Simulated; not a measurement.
# A GaN/AlN heterostructure: alignment and tunnelling

Aim: the band alignment of GaN/AlN and what a thin layer of the second crystal passes. The lead is GaN wurtzite(0001) and the layer set into it AlN wurtzite(0001), on a common net of side 3.22 Å (+0.0 % and +2.9 % against typed lattice constants near PBE's). Layer spacings come from each crystal relaxed along the normal on that net, and the joins take bond lengths estimated from both crystals. The first steps treat the bulk crystals alone.

Method: PBE DFT, plane waves, PAW files, in the first sound run; inputs show where later runs differ.

**What experiment says.**

For GaN, wurtzite (bulk w-GaN, literature), “Vacancy defect in bulk and at (10overline10) surface of GaN: A combined first-principles theoretical and experimental analysis” (2017, arxiv:1710.05670) quotes earlier work: lattice constant a (a, Expt. column of Table I) 3.189 Å; lattice constant c (c, Expt. column of Table I) 5.186 Å.

Report form: the programs' logs are mostly left out.

## (1) The starting structure

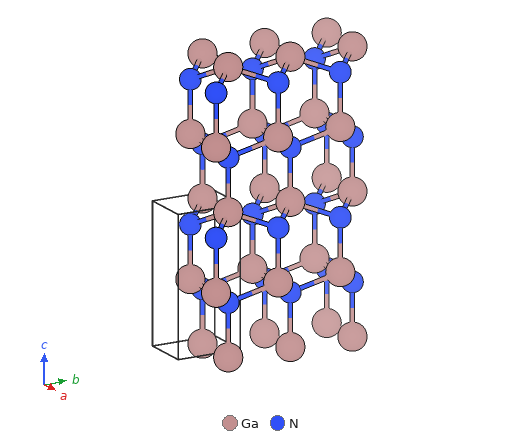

Start, viewed slightly off an axis; gallium pink, nitrogen blue. 2×3×2 cells are drawn. Some periodic images of atoms are drawn too.

## (2) Relaxing along the normal, strain 0, crystal GaN wurtzite(0001)

The crystal is held to the common net and relaxed along the normal.

Input file input.yaml:

```yaml
crystal:
  lattice:
    - [3.22, 0.0, 0.0]
    - [-1.61, 2.7886018002, 0.0]
    - [0.0, 0.0, 5.24]
  atoms:
    - { symbol: Ga, position: [0.3333333333, 0.6666666667, 0.0] }
    - { symbol: "N", position: [0.3333333333, 0.6666666667, 0.377] }
    - { symbol: Ga, position: [0.6666666667, 0.3333333333, 0.5] }
    - { symbol: "N", position: [0.6666666667, 0.3333333333, 0.877] }
kpoints:
  mp_grid: { grid: [8, 8, 4] }
scf:
  occupations: { method: fixed }
  max_iter: 120
hamiltonian:
  xc: pbe
output: {}
relax:
  f_tol: 0.01
  max_steps: 40
  cell: { fix: [a, b, angles] }
```

Started as:

```
$ dft run input.yaml --threads 4 --pin off --max-ram 16384MiB --backend cpu --events-out ev --progress --plain --runs-dir out
```

Wall time 2 s (4 threads of Arm Neoverse V1, shared host); peak memory 0.36 GiB.

Little changed from the start: no atom moved by 0.005 Å and no cell edge by 0.1 %.

This step gave:

```
free energy  : -8335.8368 eV
Fermi energy : 9.250 eV
pressure     : -0.1228 GPa
```

## (3) The bulk crystal and its band edges, strain 0, crystal GaN wurtzite(0001)

The band edges of this cell are searched, off the mesh as well.

Input file input.yaml:

```yaml
crystal:
  lattice:
    - [3.22, 0.0, 0.0]
    - [-1.61, 2.7886018002, 0.0]
    - [0.0, 0.0, 5.2413860988]
  atoms:
    - { symbol: Ga, position: [0.3333333333, 0.6666666667, 3.99731e-05] }
    - { symbol: "N", position: [0.3333333333, 0.6666666667, 0.3769600269] }
    - { symbol: Ga, position: [0.6666666667, 0.3333333333, 0.5000399731] }
    - { symbol: "N", position: [0.6666666667, 0.3333333333, 0.8769600269] }
kpoints:
  mp_grid: { grid: [12, 12, 6] }
  band_path: { path: [VBM, CBM], npoints: 24 }
scf:
  occupations: { method: fixed }
  max_iter: 120
hamiltonian:
  xc: pbe
output:
  eigenvalues: true
checkpoint:
  write: GaN.run
  compress: false
  write_wavefunctions: false
```

It took 3.2 s on 4 threads; peak memory 0.39 GiB.

This step gave:

```
free energy         : -8335.8375 eV
Fermi energy        : 9.249 eV
gap on the k-mesh   : 1.709 eV
gap on path         : 1.709 eV, by band count; negative where bands overlap
edge places on path : 0, 0 1/A along the path
```

Levels at VBM (eV): -6.85, -1.00, -1.00, -0.03, 0.00, 0.00, 1.71, 4.06.

The searched edges give 1.71 eV, as on the mesh.

## (4) Relaxing along the normal, strain 0.0288, crystal AlN wurtzite(0001)

System of this step: AlN. Symmetry: P6_3mc, No. 186, hexagonal system. The conventional cell has a = 3.220 Å, b = 3.220 Å, c = 4.919 Å, α = 90.00°, β = 90.00°, γ = 120.00°. Nearest to Al lie 4 N at 1.88 to 1.95 Å. N has 4 Al at 1.88 to 1.95 Å nearest. Farther neighbours and most contacts between anions are not listed.

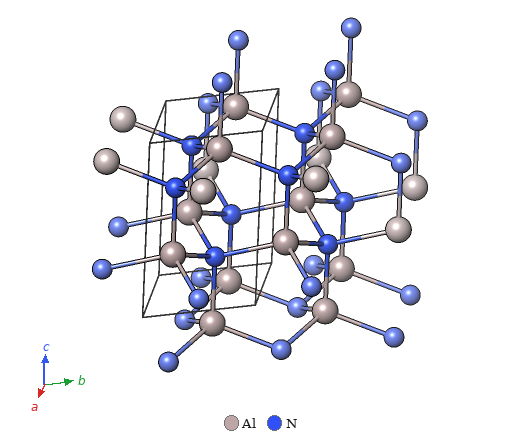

The cell of this step (aluminium light grey, nitrogen blue). 2×2×1 cells are drawn. Some periodic images of atoms are drawn too.

Input file input.yaml:

```yaml
crystal:
  lattice:
    - [3.22, 0.0, 0.0]
    - [-1.61, 2.7886018002, 0.0]
    - [0.0, 0.0, 4.9189584665]
  atoms:
    - { symbol: Al, position: [0.3333333333, 0.6666666667, 0.0] }
    - { symbol: "N", position: [0.3333333333, 0.6666666667, 0.382] }
    - { symbol: Al, position: [0.6666666667, 0.3333333333, 0.5] }
    - { symbol: "N", position: [0.6666666667, 0.3333333333, 0.882] }
kpoints:
  mp_grid: { grid: [8, 8, 6] }
scf:
  occupations: { method: fixed }
  max_iter: 120
hamiltonian:
  xc: pbe
output: {}
relax:
  f_tol: 0.01
  max_steps: 40
  cell: { fix: [a, b, angles] }
```

Run time: 3.3 s. Hardware: 4 threads; peak memory 0.32 GiB; 12 s of CPU time.

Relaxation path:

| step | energy less that of the first step (eV) | largest force component (eV/Å) | pressure (GPa) | volume (Å³) |
| --- | --- | --- | --- | --- |
| 1 | 0.0000 | 0.4831 | -6.47 | 44.17 |
| 2 | -0.0086 | 0.3456 | -6.96 | 44.25 |
| 3 | -0.0183 | 0.0347 | -7.48 | 44.27 |
| 4 | -0.0184 | 0.0030 | -7.53 | 44.28 |
| 5* | -0.0187 | 0.0029 | -7.52 | 44.28 |
| 6 | -0.0187 | 0.0001 | -7.54 | 44.29 |
| 7* | -0.0187 | 0.0001 | -7.54 | 44.29 |

Relaxation steps marked * repeat the geometry before them on a plane-wave basis chosen anew for their cell, so energy and pressure can jump there.

The run keeps the 12 symmetry operations that it works with, so distortions that break them were not tested.

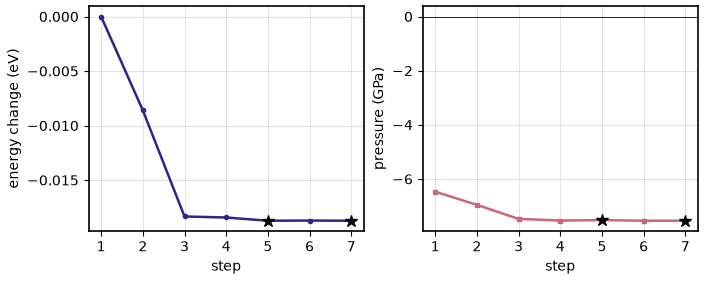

Energy and pressure along the relaxation. Stars mark steps on a basis chosen anew.

| conventional cell, symmetrised | before | after | change |
| --- | --- | --- | --- |
| a (Å) | 3.220 | 3.220 | +0.0 % |
| b (Å) | 3.220 | 3.220 | +0.0 % |
| c (Å) | 4.919 | 4.932 | +0.3 % |
| volume (Å³/atom) | 11.04 | 11.07 | +0.3 % |

The atoms that moved most (Å, as changes of fractional coordinates times the final cell):

| atom | dx | dy | dz | length |
| --- | --- | --- | --- | --- |
| N2 | 0.000 | 0.000 | 0.018 | 0.018 |
| Al1 | 0.000 | 0.000 | -0.018 | 0.018 |
| Al3 | 0.000 | 0.000 | -0.018 | 0.018 |
| N4 | 0.000 | 0.000 | 0.018 | 0.018 |

The relaxed structure:

```xyz
4
Lattice="3.2200 0.0000 0.0000 -1.6100 2.7886 0.0000 0.0000 0.0000 4.9320" Properties=species:S:1:pos:R:3 pbc="T T T"
Al    0.0000    1.8591   -0.0184
N     0.0000    1.8591    1.9024
Al    1.6100    0.9295    2.4476
N     1.6100    0.9295    4.3685
```

This step gave:

* free energy: -1848.4173 eV
* Fermi energy: 6.784 eV
* pressure: -7.543 GPa

The relaxation ends with a largest force component of 5.6e-5 eV/Å.

## (5) Band edges, strain 0.0288, crystal AlN wurtzite(0001)

The band edges of the next crystal.

Input file input.yaml:

```yaml
crystal:
  lattice:
    - [3.22, 0.0, 0.0]
    - [-1.61, 2.7886018002, 0.0]
    - [0.0, 0.0, 4.9320034759]
  atoms:
    - { symbol: Al, position: [0.3333333333, 0.6666666667, -0.0037353949] }
    - { symbol: "N", position: [0.3333333333, 0.6666666667, 0.3857353949] }
    - { symbol: Al, position: [0.6666666667, 0.3333333333, 0.4962646051] }
    - { symbol: "N", position: [0.6666666667, 0.3333333333, 0.8857353949] }
kpoints:
  mp_grid: { grid: [12, 12, 6] }
  band_path: { path: [VBM, CBM], npoints: 24 }
scf:
  occupations: { method: fixed }
  max_iter: 120
hamiltonian:
  xc: pbe
output:
  eigenvalues: true
checkpoint:
  write: AlN.run
  compress: false
  write_wavefunctions: false
```

Run time: 1.9 s. Hardware: 4 threads; peak memory 0.33 GiB.

Numbers from this step:

| Item | Value |
| --- | --- |
| free energy | -1848.4176 eV |
| gap on the k-mesh | 3.470 eV |
| gap on path | 3.470 eV, by band count; negative where bands overlap |

Levels at VBM (eV): -5.81, -1.28, -1.28, -0.51, -0.51, 0.00, 3.47, 5.55.

The searched edges give 3.47 eV, as on the mesh.

## (6) Transmission through the layer, stack GaN 16 / AlN 4, barrier thickness 4.95 Å

This step: PBE DFT, plane waves, PAW files; ballistic transmission by layer matching, the first crystal as both leads.

System of this step: GaN (16) / AlN (4). The cell holds 20 atoms: 10 N, 8 Ga and 2 Al. Cell: a = 3.220 Å, b = 3.220 Å, c = 25.898 Å, α = 90.0°, β = 90.0°, γ = 120.0°. Regions: 0: GaN, 16 atoms (8 N and 8 Ga); 1: AlN, 4 atoms (2 N and 2 Al). The structure's axis is c.

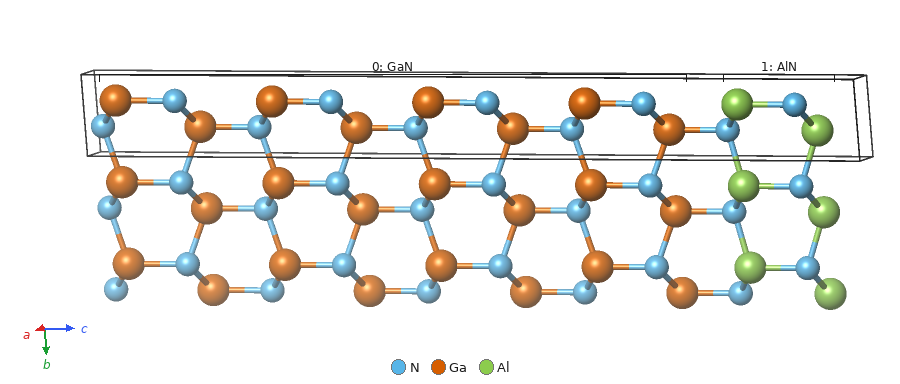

The cell of this step (nitrogen blue, gallium orange, aluminium green). 1×3×1 cells are drawn.

The layer is set into the first crystal, whose middle serves as both leads. T(E) is solved over a window about the lead's gap, at the wavevectors (0, 0).

Input file input.yaml:

```yaml
crystal:
  lattice:
    - [3.22, 0.0, 0.0]
    - [-1.61, 2.7886018002, 0.0]
    - [0.0, 0.0, 25.8975478711]
  atoms:
    - { symbol: "N", position: [0.3333333333, 0.6666666667, 0.0] }
    - { symbol: Ga, position: [0.6666666667, 0.3333333333, 0.0249100618] }
    - { symbol: "N", position: [0.6666666667, 0.3333333333, 0.1011946406] }
    - { symbol: Ga, position: [0.3333333333, 0.6666666667, 0.1261047024] }
    - { symbol: "N", position: [0.3333333333, 0.6666666667, 0.2023892812] }
    - { symbol: Ga, position: [0.6666666667, 0.3333333333, 0.2272993431] }
    - { symbol: "N", position: [0.6666666667, 0.3333333333, 0.3035839218] }
    - { symbol: Ga, position: [0.3333333333, 0.6666666667, 0.3284939837] }
    - { symbol: "N", position: [0.3333333333, 0.6666666667, 0.4047785624] }
    - { symbol: Ga, position: [0.6666666667, 0.3333333333, 0.4296886243] }
    - { symbol: "N", position: [0.6666666667, 0.3333333333, 0.505973203] }
    - { symbol: Ga, position: [0.3333333333, 0.6666666667, 0.5308832649] }
    - { symbol: "N", position: [0.3333333333, 0.6666666667, 0.6071678436] }
    - { symbol: Ga, position: [0.6666666667, 0.3333333333, 0.6320779055] }
    - { symbol: "N", position: [0.6666666667, 0.3333333333, 0.7083624842] }
    - { symbol: Ga, position: [0.3333333333, 0.6666666667, 0.7332725461] }
    - { symbol: "N", position: [0.3333333333, 0.6666666667, 0.8086938724] }
    - { symbol: Al, position: [0.6666666667, 0.3333333333, 0.829743373] }
    - { symbol: "N", position: [0.6666666667, 0.3333333333, 0.90391531] }
    - { symbol: Al, position: [0.3333333333, 0.6666666667, 0.9249648106] }
kpoints:
  mp_grid: { grid: [12, 12, 1] }
scf:
  occupations: { method: fixed }
  max_iter: 120
hamiltonian:
  xc: pbe
output:
  eigenvalues: true
  transmission:
    leads: [[6, 10]]
    kpoints: [[0.0, 0.0]]
    e_range: [-1.5, 3.7]
    de: 0.07
  write_potential: true
  write_density: true
  volumetric_format: npy
```

Elapsed: 17 s, on 4 threads; peak memory 0.92 GiB.

The run converged, but its result is set aside: the leads' potential steps by 219 meV from one period to the next, far too much for a lead.

## (7) T(E) of the stack, 24 atoms

System of this step: GaN (16) / AlN (8). The cell holds 24 atoms: 12 N, 8 Ga and 4 Al. Cell: a = 3.220 Å, b = 3.220 Å, c = 30.830 Å, α = 90.0°, β = 90.0°, γ = 120.0°. Regions: 0: GaN, 16 atoms (8 N and 8 Ga); 1: AlN, 8 atoms (4 N and 4 Al). The structure's axis is c.

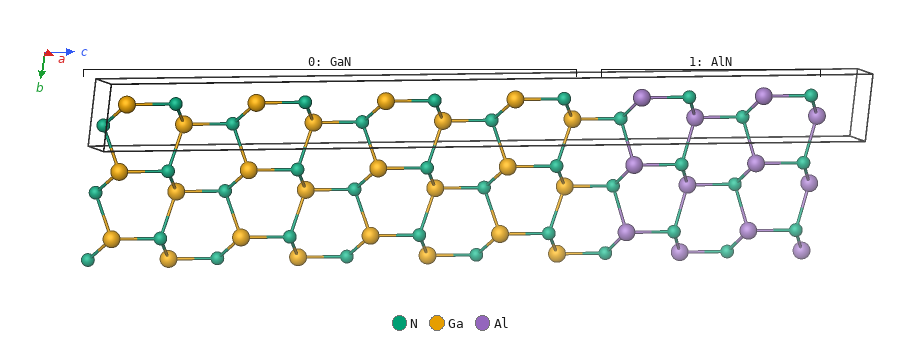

The cell of this step (nitrogen teal, gallium orange, aluminium purple). 1×3×1 cells are drawn.

A thicker layer on the same net, with the same lead.

Input file input.yaml:

```yaml
crystal:
  lattice:
    - [3.22, 0.0, 0.0]
    - [-1.61, 2.7886018002, 0.0]
    - [0.0, 0.0, 30.829551347]
  atoms:
    - { symbol: "N", position: [0.3333333333, 0.6666666667, 0.0] }
    - { symbol: Ga, position: [0.6666666667, 0.3333333333, 0.0209250375] }
    - { symbol: "N", position: [0.6666666667, 0.3333333333, 0.085005877] }
    - { symbol: Ga, position: [0.3333333333, 0.6666666667, 0.1059309145] }
    - { symbol: "N", position: [0.3333333333, 0.6666666667, 0.170011754] }
    - { symbol: Ga, position: [0.6666666667, 0.3333333333, 0.1909367915] }
    - { symbol: "N", position: [0.6666666667, 0.3333333333, 0.255017631] }
    - { symbol: Ga, position: [0.3333333333, 0.6666666667, 0.2759426685] }
    - { symbol: "N", position: [0.3333333333, 0.6666666667, 0.340023508] }
    - { symbol: Ga, position: [0.6666666667, 0.3333333333, 0.3609485455] }
    - { symbol: "N", position: [0.6666666667, 0.3333333333, 0.4250293849] }
    - { symbol: Ga, position: [0.3333333333, 0.6666666667, 0.4459544225] }
    - { symbol: "N", position: [0.3333333333, 0.6666666667, 0.5100352619] }
    - { symbol: Ga, position: [0.6666666667, 0.3333333333, 0.5309602995] }
    - { symbol: "N", position: [0.6666666667, 0.3333333333, 0.5950411389] }
    - { symbol: Ga, position: [0.3333333333, 0.6666666667, 0.6159661764] }
    - { symbol: "N", position: [0.3333333333, 0.6666666667, 0.6793218636] }
    - { symbol: Al, position: [0.6666666667, 0.3333333333, 0.6970039389] }
    - { symbol: "N", position: [0.6666666667, 0.3333333333, 0.7593101096] }
    - { symbol: Al, position: [0.3333333333, 0.6666666667, 0.7769921849] }
    - { symbol: "N", position: [0.3333333333, 0.6666666667, 0.8392983556] }
    - { symbol: Al, position: [0.6666666667, 0.3333333333, 0.856980431] }
    - { symbol: "N", position: [0.6666666667, 0.3333333333, 0.9192866017] }
    - { symbol: Al, position: [0.3333333333, 0.6666666667, 0.936968677] }
kpoints:
  mp_grid: { grid: [12, 12, 1] }
scf:
  occupations: { method: fixed }
  max_iter: 120
hamiltonian:
  xc: pbe
output:
  eigenvalues: true
  transmission:
    leads: [[6, 10]]
    kpoints: [[0.0, 0.0]]
    e_range: [-1.5, 3.7]
    de: 0.07
  write_potential: true
  write_density: true
  volumetric_format: npy
  elf: true
```

Run time: 24 s. Hardware: 4 threads; peak memory 1.1 GiB; 96 s of CPU time.

The run converged, but its result is set aside: the leads' potential steps by 372 meV from one period to the next, far too much for a lead.

## (8) T(E) of the stack, 28 atoms

System of this step: GaN (16) / AlN (12). The cell holds 28 atoms: 14 N, 8 Ga and 6 Al. Its edges and angles: a = 3.220 Å, b = 3.220 Å, c = 35.762 Å, α = 90.0°, β = 90.0°, γ = 120.0°. Regions: 0: GaN, 16 atoms (8 N and 8 Ga); 1: AlN, 12 atoms (6 N and 6 Al). The structure's axis is c.

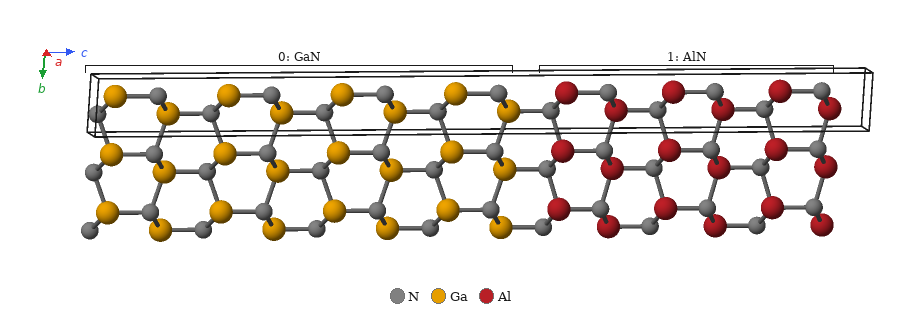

The cell of this step (nitrogen grey, gallium orange, aluminium red). 1×3×1 cells are drawn.

Input file input.yaml:

```yaml
crystal:
  lattice:
    - [3.22, 0.0, 0.0]
    - [-1.61, 2.7886018002, 0.0]
    - [0.0, 0.0, 35.7615548229]
  atoms:
    - { symbol: "N", position: [0.3333333333, 0.6666666667, 0.0] }
    - { symbol: Ga, position: [0.6666666667, 0.3333333333, 0.018039191] }
    - { symbol: "N", position: [0.6666666667, 0.3333333333, 0.0732824135] }
    - { symbol: Ga, position: [0.3333333333, 0.6666666667, 0.0913216046] }
    - { symbol: "N", position: [0.3333333333, 0.6666666667, 0.1465648271] }
    - { symbol: Ga, position: [0.6666666667, 0.3333333333, 0.1646040181] }
    - { symbol: "N", position: [0.6666666667, 0.3333333333, 0.2198472406] }
    - { symbol: Ga, position: [0.3333333333, 0.6666666667, 0.2378864317] }
    - { symbol: "N", position: [0.3333333333, 0.6666666667, 0.2931296542] }
    - { symbol: Ga, position: [0.6666666667, 0.3333333333, 0.3111688452] }
    - { symbol: "N", position: [0.6666666667, 0.3333333333, 0.3664120677] }
    - { symbol: Ga, position: [0.3333333333, 0.6666666667, 0.3844512587] }
    - { symbol: "N", position: [0.3333333333, 0.6666666667, 0.4396944812] }
    - { symbol: Ga, position: [0.6666666667, 0.3333333333, 0.4577336723] }
    - { symbol: "N", position: [0.6666666667, 0.3333333333, 0.5129768948] }
    - { symbol: Ga, position: [0.3333333333, 0.6666666667, 0.5310160858] }
    - { symbol: "N", position: [0.3333333333, 0.6666666667, 0.5856341643] }
    - { symbol: Al, position: [0.6666666667, 0.3333333333, 0.6008776416] }
    - { symbol: "N", position: [0.6666666667, 0.3333333333, 0.6545909463] }
    - { symbol: Al, position: [0.3333333333, 0.6666666667, 0.6698344236] }
    - { symbol: "N", position: [0.3333333333, 0.6666666667, 0.7235477282] }
    - { symbol: Al, position: [0.6666666667, 0.3333333333, 0.7387912055] }
    - { symbol: "N", position: [0.6666666667, 0.3333333333, 0.7925045102] }
    - { symbol: Al, position: [0.3333333333, 0.6666666667, 0.8077479875] }
    - { symbol: "N", position: [0.3333333333, 0.6666666667, 0.8614612921] }
    - { symbol: Al, position: [0.6666666667, 0.3333333333, 0.8767047694] }
    - { symbol: "N", position: [0.6666666667, 0.3333333333, 0.9304180741] }
    - { symbol: Al, position: [0.3333333333, 0.6666666667, 0.9456615514] }
kpoints:
  mp_grid: { grid: [12, 12, 1] }
scf:
  occupations: { method: fixed }
  max_iter: 120
hamiltonian:
  xc: pbe
output:
  eigenvalues: true
  dos: { projected: true, e_range: [-5, 7], de: 0.05 }
  transmission:
    leads: [[6, 10]]
    kpoints: [[0.0, 0.0]]
    e_range: [-1.5, 3.7]
    de: 0.07
  write_potential: true
  write_density: true
  volumetric_format: npy
checkpoint:
  write: b12.run
  compress: false
  write_wavefunctions: false
```

Wall time 34 s (4 threads); peak memory 1.4 GiB; 2.3 min of CPU time.

The run converged, but its result is set aside: the leads' potential steps by 477 meV from one period to the next, far too much for a lead.

## (9) Band offsets

This step: Band offsets by the line-up of averaged potentials, PBE DFT, plane waves, PAW files.

The middles of both crystals in the thickest stack are taken as bulk-like. The averaged potential there ties each bulk run's band edges to one scale.

Input file align.yaml:

```yaml
offset:
  left: { bulk: { run: GaN.run }, window: [5.671, 12.652], period: 5.2414 }
  right: { bulk: { run: AlN.run }, window: [24.65, 29.589], period: 4.932 }
  interface: { run: b12.run, axis: 3 }
```

Started as:

```
$ dft align-bands align.yaml -- --threads 4 --pin off
```

Wall time 4 s (4 threads).

This step gave:

```
valence-band offset                            : -0.6407 eV
conduction-band offset                         : 1.120 eV
line-up of the mean potentials                 : -0.1392 eV
climb of the potential across the left window  : -0.6307 eV
climb of the potential across the right window : 0.6752 eV
```

The valence offset is -0.64 eV. The program warns that the averaged potential varies by up to 0.68 eV inside a window, over its limit of 0.03 eV, so these middles are not quite bulk-like. The climbs have opposite signs, a built-in field, so the offset depends on where the windows lie. By hand: the valence edge lies +4.116 eV from the mean potential in the first crystal and +3.615 eV in the second, and the means differ by -0.139 eV across the join, so the offset is (+3.615) − (+4.116) + (-0.139) = -0.641 eV.

## (10) The alignment as a diagram

This step: Band alignment, PBE DFT, plane waves, PAW files.

No new run: the edges on one scale.

Band alignment, in eV, zero at the valence edge of the left side:

|  | conduction bottom | valence top |
| --- | --- | --- |
| GaN (PBE) | 1.71 | 0.00 |
| AlN (PBE) | 2.83 | -0.64 |

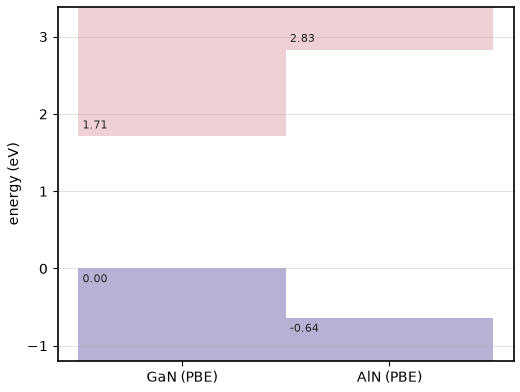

Band alignment. Shaded: valence and conduction bands.

(Continued in part 2 of 2.)

[Logs are printed without paths, hosts, clocks, repeated set-up lines and the standing remarks that a program may print on its own settings, such as how far it seeks lower states.]

[Hosts, paths, dates, database ids (printed as entryN), source tags and the programs' standing remarks are cut or masked in the printed files.]
